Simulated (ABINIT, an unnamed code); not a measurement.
# A GW chain in ABINIT: CsI (Pm-3m), part 2 of 2

Wanted: ground state, empty states, screening and self-energy for CsI (Pm-3m).

ABINIT 10.8.3; PBE and many-body steps on it, plane waves. Known limits of the many-body steps: not at the basis limit; no spin-orbit coupling.

So far. Step 3 (Empty states on the mesh, 4×4×4 mesh, 511 bands): On this mesh the gap is 3.883 eV. Step 4 (Screening, 4×4×4 mesh, 194 bands, screening to 212.2 eV): Local fields lower ε∞ by 18 %.

## Step 5: Self-energy, 4×4×4 mesh, 194 bands, screening to 212.2 eV

The self-energy is evaluated for the states that the input lists, and the levels follow from it, in one-shot runs by the linearised quasiparticle equation.

This step: G0W0 on PBE, plane waves, norm-conserving pseudopotentials.

run.abi

```
acell 3*1.0 Angstrom
rprim 
  4.566700000000 0.000000000000 0.000000000000
  0.000000000000 4.566700000000 0.000000000000
  0.000000000000 0.000000000000 4.566700000000
ntypat 2
znucl 55 53
natom 2
typat 1 2
xred 
  0.000000000000 0.000000000000 0.000000000000
  0.500000000000 0.500000000000 0.500000000000
pp_dirpath "pseudos"
pseudos "Cs.upf, I.upf"
ecut 31
ngkpt 4 4 4
nshiftk 1
shiftk 0 0 0
kptopt 1
chksymbreak 0
istwfk *1
occopt 1
irdwfk 1
optdriver 4
nband 194
gwcalctyp 0
ecutsigx 31
symsigma 1
nkptgw 2
kptgw 
  0.5000000000 0.5000000000 0.0000000000
  0.0000000000 0.0000000000 0.0000000000
bdgw 
  6 10
  6 11
ecuteps 7.8
irdscr 1
ppmodel 1
indata_prefix "in"
outdata_prefix "out"
tmpdata_prefix "tmp"
```

Command:

```bash
$ OMP_NUM_THREADS=1 mpirun -n 4 abinit run.abi > log
```

Numbers of over 12 decimals in the logs are rounded to 6 here.

What it wrote:

```text
.Version 10.8.3 of ABINIT. v10.8.2 released Aug 2026.

 Symmetries : space group Pm -3 m (#221); Bravais cP (primitive cubic)
[... echo of the input left out ...]
== DATASET  1 ==================================================================
-   mpi_nproc: 4, omp_nthreads: 1 (-1 if OMP is not activated)

--- !DatasetInfo
iteration_state: {dtset: 1, }
dimensions: {natom: 2, nkpt: 10, mband: 194, nsppol: 1, nspinor: 1, nspden: 1, mpw: 5400, }
cutoff_energies: {ecut:  31.0, pawecutdg:  -1.0, }
electrons: {nelect:   1.60000000E+01, charge:   0.00000000E+00, occopt:   1.00000000E+00, tsmear:   1.00000000E-02, }

 SIGMA: Calculation of the GW corrections

 Based on a program developped by R.W. Godby, V. Olevano, G. Onida, and L. Reining.
 Incorporated in ABINIT by V. Olevano, G.-M. Rignanese, and M. Torrent.
.Using double precision arithmetic ; gwpc =  8

[... cell and pseudopotentials left out ...]
--------------------------------------------------------------------------------

 ==== K-mesh for the wavefunctions ====
 Number of points in the irreducible wedge :    10
[... list of points left out ...]
 Together with 48 symmetry operations and time-reversal symmetry
 yields    64 points in the full Brillouin Zone.

 ==== Q-mesh for screening function ====
 Number of points in the irreducible wedge :    10
[... list of points left out ...]
 Together with 48 symmetry operations and time-reversal symmetry
 yields    64 points in the full Brillouin Zone.

 vcoul_init : cutoff-mode = AUXILIARY_FUNCTION
 q-points for optical limit:   1
     1)      0.000010    0.000020    0.000030
 setmesh: FFT mesh size selected  =    45x   45x   45
          total number of points  =        91125

 Number of electrons calculated from density =   16.0000; Expected =   16.0000
 average of density, n =  0.024895
 r_s =    2.1245
 omega_plasma =   15.2200 [eV]

 === KS Band Gaps ===
  >>>> For spin  1
   Minimum direct gap =   3.9685 [eV], located at k-point      :   0.0000  0.0000  0.0000
   Fundamental gap    =   3.8826 [eV], Top of valence bands at :   0.5000  0.5000  0.0000
                                       Bottom of conduction at :   0.0000  0.0000  0.0000
 SIGMA fundamental parameters:
 PLASMON POLE MODEL  1
 number of plane-waves for SigmaX                 5257
 number of plane-waves for SigmaC and W            691
 number of plane-waves for wavefunctions          5257
 number of bands                                   194
 number of independent spin polarizations            1
 number of spinorial components                      1
 number of k-points in IBZ                          10
 number of q-points in IBZ                          10
 number of symmetry operations                      48
 number of k-points in BZ                           64
 number of q-points in BZ                           64
 number of frequencies for dSigma/dE                 9
 frequency step for dSigma/dE [eV]                0.25
 number of omega for Sigma on real axis              0
 max omega for Sigma on real axis  [eV]           0.00
 zcut for avoiding poles [eV]                     0.10

 EPSILON^-1 parameters (SCR file):
 dimension of the eps^-1 matrix on file            691
 dimension of the eps^-1 matrix used               691
 number of plane-waves for wavefunctions          5257
 number of bands                                   194
 number of q-points in IBZ                          10
 number of frequencies                               2
 number of real frequencies                          1
 number of imag frequencies                          1

 matrix elements of self-energy operator (all in [eV])

 Perturbative Calculation

--- !SelfEnergy_ee
iteration_state: {dtset: 1, }
kpoint     : [   0.500,    0.500,    0.000, ]
spin       : 1
KS_gap     :    4.255
QP_gap     :    6.067
Delta_QP_KS:    1.812
data: !SigmaeeData |
     Band     E0 <VxcDFT>   SigX SigC(E0)      Z dSigC/dE  Sig(E)    E-E0       E
        6   0.521 -10.693 -14.016   1.498   0.796  -0.256 -12.146  -1.453  -0.932
        7   0.521 -10.693 -14.016   1.498   0.796  -0.256 -12.146  -1.453  -0.932
        8   1.377 -11.175 -14.175   1.330   0.801  -0.249 -12.512  -1.337   0.039
        9   5.632  -6.875  -3.183  -3.127   0.841  -0.189  -6.400   0.475   6.107
       10   6.310  -7.494  -3.617  -3.161   0.838  -0.193  -6.894   0.600   6.910

--- !SelfEnergy_ee
iteration_state: {dtset: 1, }
kpoint     : [   0.000,    0.000,    0.000, ]
spin       : 1
KS_gap     :    3.968
QP_gap     :    5.758
Delta_QP_KS:    1.790
data: !SigmaeeData |
     Band     E0 <VxcDFT>   SigX SigC(E0)      Z dSigC/dE  Sig(E)    E-E0       E
        6   1.291 -11.162 -14.184   1.337   0.801  -0.249 -12.512  -1.350  -0.059
        7   1.291 -11.162 -14.184   1.337   0.801  -0.249 -12.512  -1.350  -0.059
        8   1.291 -11.162 -14.184   1.337   0.801  -0.249 -12.512  -1.350  -0.059
        9   5.259  -6.867  -3.168  -3.178   0.844  -0.185  -6.428   0.440   5.699
       10   5.570  -6.929  -3.251  -3.081   0.840  -0.191  -6.428   0.501   6.071
       11   5.570  -6.929  -3.251  -3.081   0.840  -0.191  -6.428   0.501   6.071

== END DATASET(S) ==============================================================
================================================================================

 -outvars: echo values of variables after computation  --------
           etotal      0.0000000000E+00
            nband         194
             nkpt          10
          spgroup         221
 [... the other variables as echoed above ...]

 Calculation completed.
```

Numbers from this step:

| Property | Result |
| --- | --- |
| G0W0 gap on the points computed | 5.66 eV |
| starting gap on the mesh | 3.883 eV |
| k of the valence top | 0.5, 0.5, 0 |
| k of the conduction bottom | 0, 0, 0 |
| Z at the valence top | 0.801 |
| Z at the conduction bottom | 0.844 |
| least direct G0W0 gap on the computed points | 5.758 eV |

The gap on the mesh goes from 3.88 eV to 5.66 eV, a correction of +1.78 eV.

Limits: finite bands, cutoff and mesh; no spin-orbit coupling. v1 is the top filled band, c1 the lowest empty one. The levels before and after the correction (eV, zero at the valence-band top of each column):

|  | conduction bottom | valence top |
| --- | --- | --- |
| Kohn-Sham | 3.88 | 0.00 |
| G0W0 | 5.66 | 0.00 |

```
                       level  energy (eV)
Kohn-Sham  (0.5 0.5 0) v3-v2       -0.856
Kohn-Sham     (0.5 0.5 0) v1        0.000
Kohn-Sham     (0.5 0.5 0) c1        4.255
Kohn-Sham     (0.5 0.5 0) c2        4.933
Kohn-Sham            Γ v3-v1       -0.086
Kohn-Sham               Γ c1        3.883
Kohn-Sham            Γ c2-c3        4.194
     G0W0  (0.5 0.5 0) v3-v2       -0.971
     G0W0     (0.5 0.5 0) v1        0.000
     G0W0     (0.5 0.5 0) c1        6.068
     G0W0     (0.5 0.5 0) c2        6.871
     G0W0            Γ v3-v1       -0.098
     G0W0               Γ c1        5.660
     G0W0            Γ c2-c3        6.032
```

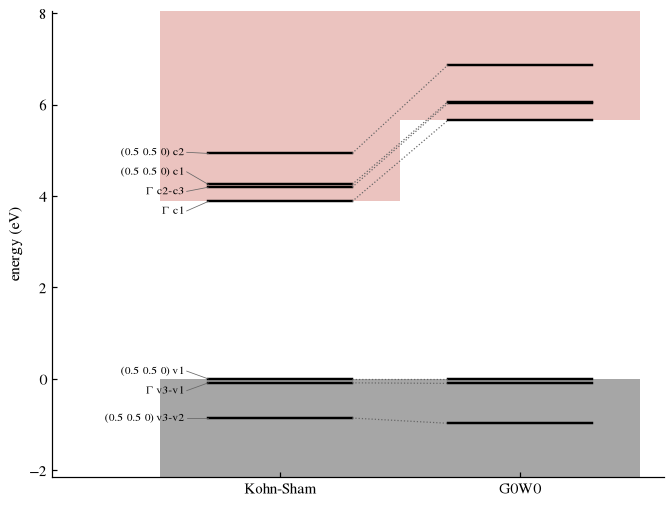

Levels before and after the correction. Shaded: valence and conduction bands.

## Step 7: Results

```yaml
pbe_gap: 3.88 eV, indirect
g0w0_gap_on_the_mesh: 5.66 eV
gw_settings: 4×4×4 mesh, 194 bands, screening to 212.2 eV, Godby-Needs plasmon pole
known_limits: not at the basis limit; no spin-orbit coupling
```

What this shows: G0W0 moves the gap on the mesh from 3.88 eV to 5.66 eV (+1.78 eV), with Z of 0.80 and 0.84 at the edges. Local fields lower the RPA ε∞ on this mesh from 3.80 to 3.12. Only 2 of the mesh's irreducible points were corrected, so a valley elsewhere could overtake. The dearest step here is «empty states on the mesh». Bands and cutoff are finite, so the gap is not at the basis limit. The miss can reach some tenths of an eV and take either sign; the mesh is an error of its own. In the G0W0 run levels were corrected at 2 k points alone, so a gap called «on the mesh» is the least over those, and an edge elsewhere would be missed. The many-body steps are scalar-relativistic: spin-orbit coupling is not in them.

[Paths, hosts, dates, memory and timing lines, banners, echoed tables and standing remarks are left out of the program output.]

[Logs are printed without paths, hosts, clocks, repeated set-up lines and the standing remarks that a program may print on its own settings, such as how far it seeks lower states.]

[Runs of the session that timed out or met a known fault of the program may be left out.]

[Hosts, paths, dates, database ids (printed as entryN), source tags and the programs' standing remarks are cut or masked in the printed files.]

[G0W0 gaps are taken among the corrected bands and points alone; a level outside them can change the order at an edge.]

[Where the unnamed code stands beside ABINIT at settings called matched, ABINIT's density can come from a denser mesh and the files from another edition; pairs whose starting gaps differed by over 0.03 eV were left out, so agreement reads better than it is.]
